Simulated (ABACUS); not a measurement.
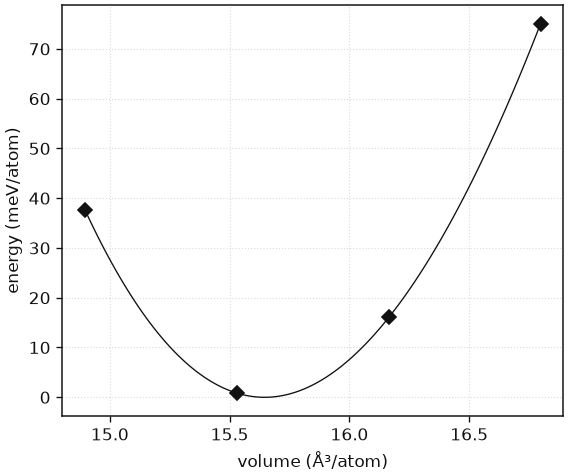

Plotted: energy against volume for W, space group Im-3m (No. 229).

Structure:
```
W
1.0
    -1.58234    1.58234    1.58234
     1.58234   -1.58234    1.58234
     1.58234    1.58234   -1.58234
W
1
Direct
  0.00000 0.00000 0.00000
```

Calculation (ABACUS 3.10.1): DFT in plane waves or numerical atomic orbitals with pseudopotentials, no spin polarisation; energies at scaled volumes of the given cell, shape and fractions fixed, counted from the fit's minimum, third-order Birch-Murnaghan fit. Level: revTPSS.

| setting | value |
| --- | --- |
| k mesh | 8×8×8 |
| occupations | Fermi–Dirac |
| smearing width | 0.05 eV |
| potentials | SG15 ONCV 1.2 PBE |
| wave cutoff | 1170 eV |
| density cutoff | 4680 eV |
| program settings | basis pw |

From this curve and the settings, what does the calculation give for the pressure at the same points?

The pressure falls from 17.59 GPa at volume 14.90 Å³/atom to −19.67 GPa at 16.80 Å³/atom, and changes sign near 15.66 Å³/atom.

| volume (Å³/atom) | pressure (GPa) |
| --- | --- |
| 14.90 | 17.59 |
| 15.53 | 2.54 |
| 16.16 | −9.72 |
| 16.80 | −19.67 |

Limits of the calculation: coarse k mesh.

Cost: 5 timed runs behind this (revTPSS equation of state) took 6.4 to 32 s of wall time each (median 6.5 s), on 4 MPI ranks of Intel Xeon Platinum 8375C (Ice Lake). Launch command: `OMP_NUM_THREADS=1 mpirun -np 4 abacus > log`. The hosts were shared with other jobs.
